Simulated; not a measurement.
Single-point calculation of Sr$_{3}$Pb

The run: single-point calculation of Sr$_{3}$Pb (4 atoms in the cell). Method and program: DFT PBEsol, scalar-relativistic, plane waves, PAW, no spin polarisation.

The structure derives from a Materials Project entry. Figures and captions count atoms from 1; the log counts them from 0 in places.

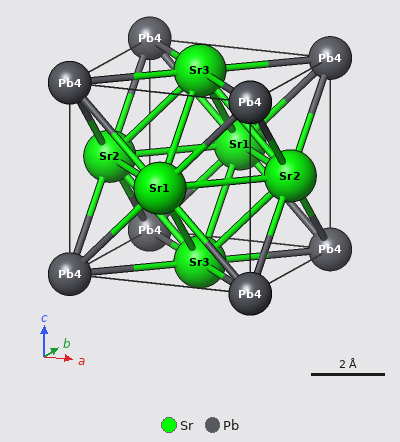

The structure (ball-and-stick view of the cell of the calculation, seen slightly off an axis; atoms are numbered from 1 in the order of the input).

### Summary

| quantity | value |
| --- | --- |
| outcome | converged |
| space group (tolerance 0.01 Å) | Pm-3m (221) |
| electrons treated | 44 |
| free energy | −22232.9316 eV |
| Fermi energy | 7.266 eV |
| gap on the k-point mesh | none (metallic) |
| pressure | −0.96 GPa |
| largest force (length of the vector) | under 0.001 eV/Å |
| hardware | 1 thread of Arm Neoverse N1, 98 GiB of memory available, shared host |
| wall time | 41 s |
| peak memory | 0.39 GiB |

### Remarks

Spin–orbit coupling is left out, which matters for Pb.

### Input file
```yaml
crystal:
  lattice:
    - [5.410901, 0.0, 0.0]
    - [0.0, 5.410901, 0.0]
    - [0.0, 0.0, 5.410901]
  atoms:
    - { symbol: Sr, position: [0.5, 0.0, 0.5] }
    - { symbol: Sr, position: [0.0, 0.5, 0.5] }
    - { symbol: Sr, position: [0.5, 0.5, 0.0] }
    - { symbol: Pb, position: [0.0, 0.0, 0.0] }
basis:
  ecutwfc: 420
  fft_grid_basis: typed
kpoints:
  mp_grid: { grid: [6, 6, 6] }
hamiltonian:
  xc: pbesol
  pseudopotentials: { kind: paw }
scf:
  occupations: { method: gaussian, width: 0.05 }
output:
  forces: true
  stress: true
  eigenvalues: true
  bader: true
  write_density: true
  volumetric_format: npy
```

Launch command:
```bash
dft run input.yaml --threads 1 --pin off --max-ram 2560MiB --backend cpu --events-out ev --progress --plain --runs-dir out
```

### The program's output
```
Engine: dft, aarch64-unknown-linux-gnu
Pseudopotentials: kind: paw
Pseudopotential: Sr, paw, valence charge 10, recommended cutoff 420 eV (normal), Sr.paw
Pseudopotential: Pb, paw, valence charge 14, recommended cutoff 420 eV (normal), Pb.paw
Functional definition: PBEsol
  exchange = pbesol_x
  correlation = pbesol_c
Crystal: 4 atoms, lattice volume = 158.420 Å³
Basis set: ecut = 420 eV, 3071 PW (Γ), exchange–correlation on 80×80×80 points (8 copies of the dense FFT grid, shifted against one another)
Bands: 27, of which v1, the nominal top of the filled ones, is band 22 counted from 1 (21 counted from 0)
Symmetry: 48 space group operations
Space group: Pm-3m (ITA 221), of the structure as read, at distance tolerance 5.4e-5 Å
k-points: 20 of 216
Non-local potential: Sr, projectors of the file, l = 0: 3, l = 1: 2, l = 2: 2
Non-local potential: Pb, projectors of the file, l = 0: 2, l = 1: 2, l = 2: 2, l = 3: 2
PAW form: soft (Blöchl's): semilocal exchange-correlation on the pseudo side does not see the compensation charge
PAW frozen core: Sr, regenerated for the run's functional, and the local potential with it (the file was generated under x = pbe(κ = 0.804, μ = 0.2195149727645171), c = pbe(β = 0.06672455060314922))
PAW frozen core: Pb, regenerated for the run's functional, and the local potential with it (the file was generated under x = pbe(κ = 0.804, μ = 0.2195149727645171), c = pbe(β = 0.06672455060314922))
PAW one-centre angular grid: Sr, 110 points (default); XC on 64 Gauss nodes
PAW one-centre angular grid: Pb, 590 points (default); XC on 64 Gauss nodes
Initial density: superposition of atomic densities (neutral atoms: chi_scale 0, normalization atom), corrected by the library's trained network
Initial wavefunctions: pseudopotential atomic-orbital guess
Functional: x = pbesol(κ = 0.804, μ = 0.12345679012345678), c = pbesol(β = 0.046)
SCF iter   1: F=—  HF=-22232.933706 eV  |F-HF|=—  |Δ(HF+E_count)|=         —  Δρ=1.51e-3  dr2=6.12e-3  ethr=1.77e-3  ⟨swp⟩=10.3  Hψ=3077  notcnv=0
preconditioner: auto → Kerker (q_TF=auto, 2.204 Å⁻¹)  [metal: Δε(μ)=0.010 eV  Ē_g=3.850 eV  σ=0.050 eV  W_gap=0.11  n_scr=26 (ndim 8)  ℏωp=9.3 eV  f_vac=0.000  D(μ)=2.86/eV (n_scr^D=18)]
SCF iter   2: F=—  HF=-22232.932353 eV  |F-HF|=—  |Δ(HF+E_count)|=   1.35e-3  Δρ=8.36e-4  dr2=2.86e-3  ethr=1.39e-5  ⟨swp⟩=2.5  Hψ=1164  notcnv=0  defer=1
SCF iter   3: F=—  HF=-22232.931742 eV  |F-HF|=—  |Δ(HF+E_count)|=   6.11e-4  Δρ=2.78e-4  dr2=4.15e-4  ethr=6.50e-6  ⟨swp⟩=2.0  Hψ=725  notcnv=0  defer=1
SCF iter   4: F=—  HF=-22232.931623 eV  |F-HF|=—  |Δ(HF+E_count)|=   1.19e-4  Δρ=1.06e-4  dr2=3.52e-5  ethr=9.43e-7  ⟨swp⟩=2.9  Hψ=709  notcnv=0  defer=1
SCF iter   5: F=—  HF=-22232.931627 eV  |F-HF|=—  |Δ(HF+E_count)|=   3.92e-6  Δρ=3.76e-5  dr2=4.32e-6  ethr=8.00e-8  ⟨swp⟩=2.0  Hψ=724  notcnv=0  defer=1
SCF iter   6: F=—  HF=-22232.931627 eV  |F-HF|=—  |Δ(HF+E_count)|=   3.10e-8  Δρ=7.41e-6  dr2=1.08e-7  ethr=9.82e-9  ⟨swp⟩=2.1  Hψ=649  notcnv=0  defer=1
SCF iter   7: F=-22232.931627 eV  HF=-22232.931627 eV  |F-HF|=2.05e-9  |Δ(HF+E_count)|=   4.12e-8  Δρ=1.97e-6  dr2=7.71e-9  ethr=2.27e-10  ⟨swp⟩=9.8  Hψ=2747  notcnv=0
SCF 1 converged in 7 iterations: F = -22232.931627 eV  dr2 = 7.71e-9
  greatest PAW one-centre occupation: 0.987 electrons in one spin orbital (limit 2), on the Sr atom at site 2 (counted from 0), in its partial waves of l = 0
SCF converged after 7 iterations
Free energy (F): -22232.931627 eV
Harris-Foulkes:  -22232.931627 eV  (|F-HF|=2.05e-9)
Internal energy: -22232.927947 eV  (E = F + TS)
E sigma→0 (E₀):  -22232.929787 eV
Entropy (-TS):   -0.003680 eV (-0.920 meV/atom)
Fermi energy:    7.266409 eV
--- Per-component energies (eV) ---
  E_band       = -402.234448
  E_kinetic    = 1021.322712
  E_local      = -3304.487748  (includes V_loc(G=0)·N_el)
  E_nonlocal   = 962.716490
  E_hartree    = 998.445091
  E_xc         = -729.805324
  E_vxc        = -612.123610  (∫ρ·V_xc dr)
  E_paw        = -18192.850728  (= ΣΔE_a)
  E_vpaw       = -466.552844  (= ΣTr[D̂ρ^β])
  E_aug_tail   = 0.000042  (compensation charges beyond the density's cutoff)
  E_ewald      = -2988.733641
  E_core_change = 0.465159  (= ΣΔE_core)
  E_smearing   = -0.003680  (= −TS)
  E_closure    = 0.000000  (closes the sum)
  Σ components = -22232.931627   (vs F -22232.931627, Δ=0.00e0)
--- Forces (eV/Å), atoms counted from 1 ---
  atom   1  Sr     0.00000000     0.00000000     0.00000000
  atom   2  Sr     0.00000000     0.00000000    -0.00000000
  atom   3  Sr    -0.00000000     0.00000000     0.00000000
  atom   4  Pb    -0.00000000    -0.00000000     0.00000000
  max |Σ_I F_I| component: 9.20e-31 eV/Å
--- Stress (GPa, compression-positive) ---
       -0.961249       0.000000      -0.000000
       -0.000000      -0.961249       0.000000
        0.000000       0.000000      -0.961249
  P = ⅓ Tr σ = -0.9612 GPa (-9.612 kbar)
--- Band table (eV; the first three rows and the last of 20) ---
  k-point 0: bands = ["-28.6936", "-28.6333", "-28.6333", "-10.9033", "-10.9033", "-10.9033", "-10.6526", "-10.6526", "-10.6526", "-10.5210", "-10.5210", "-10.5210", "-8.6178", "-8.6178", "-8.6178", "-8.6123", "-8.6123", "-0.6698", "5.1270", "7.3579", "7.3579", "7.3579", "7.4475", "7.4475", "8.1519", "8.1519", "8.1519"]
  k-point 1: bands = ["-28.6901", "-28.6368", "-28.6332", "-10.8893", "-10.8893", "-10.8815", "-10.6584", "-10.6584", "-10.6557", "-10.5506", "-10.5313", "-10.5313", "-8.6177", "-8.6158", "-8.6158", "-8.6113", "-8.6107", "-0.6008", "5.0748", "6.5179", "7.1419", "7.1419", "7.6436", "8.1498", "8.2294", "8.4294", "8.4294"]
  k-point 2: bands = ["-28.6808", "-28.6460", "-28.6332", "-10.8558", "-10.8558", "-10.8197", "-10.6757", "-10.6757", "-10.6618", "-10.6281", "-10.5516", "-10.5516", "-8.6177", "-8.6117", "-8.6117", "-8.6091", "-8.6076", "-0.4519", "4.6784", "6.5251", "6.8686", "6.8686", "8.1626", "8.3352", "8.4199", "8.8839", "8.8839"]
  k-point 19: bands = ["-28.6530", "-28.6530", "-28.6530", "-11.0463", "-10.8639", "-10.8639", "-10.8639", "-10.5383", "-10.5383", "-10.5249", "-10.5249", "-10.5249", "-8.6189", "-8.6189", "-8.6189", "-8.6064", "-8.6064", "-0.3021", "6.3825", "6.3825", "6.3825", "6.7740", "6.7740", "6.7740", "8.2816", "9.9648", "10.0140"]
--- Bader charges: 4 sites ---
  site symbol  charge [e]  shift [e] shared [e]
     0     Sr      0.8822     0.0000     0.7352
     1     Sr      0.8822     0.0000     0.7352
     2     Sr      0.8822     0.0000     0.7352
     3     Pb     -2.2057     0.0000    -2.2057
  maxima off the nuclei: 1, with 0.4409 electrons
  on the straight line to a nucleus their density falls by 2.4e-2 of itself; PAW files or a low cutoff
  can make one that falls by little (a run on other files and one at a higher cutoff tell): if they did, read the shared
  charge, to which what the maxima have on the atom's side is counted
  estimated error of the sums over rays = 3.9e-4 e
```

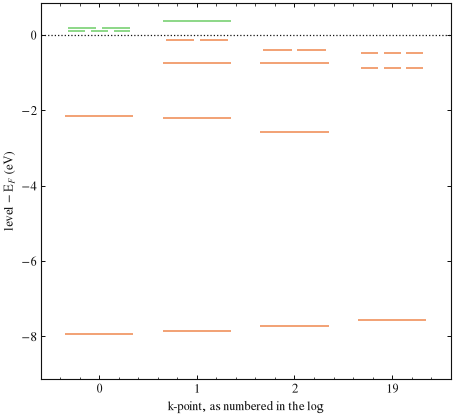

Kohn–Sham levels near the Fermi level (dotted) at the few k-points that the log prints; levels within 0.02 eV of each other stand side by side. The system is metallic on the full mesh.
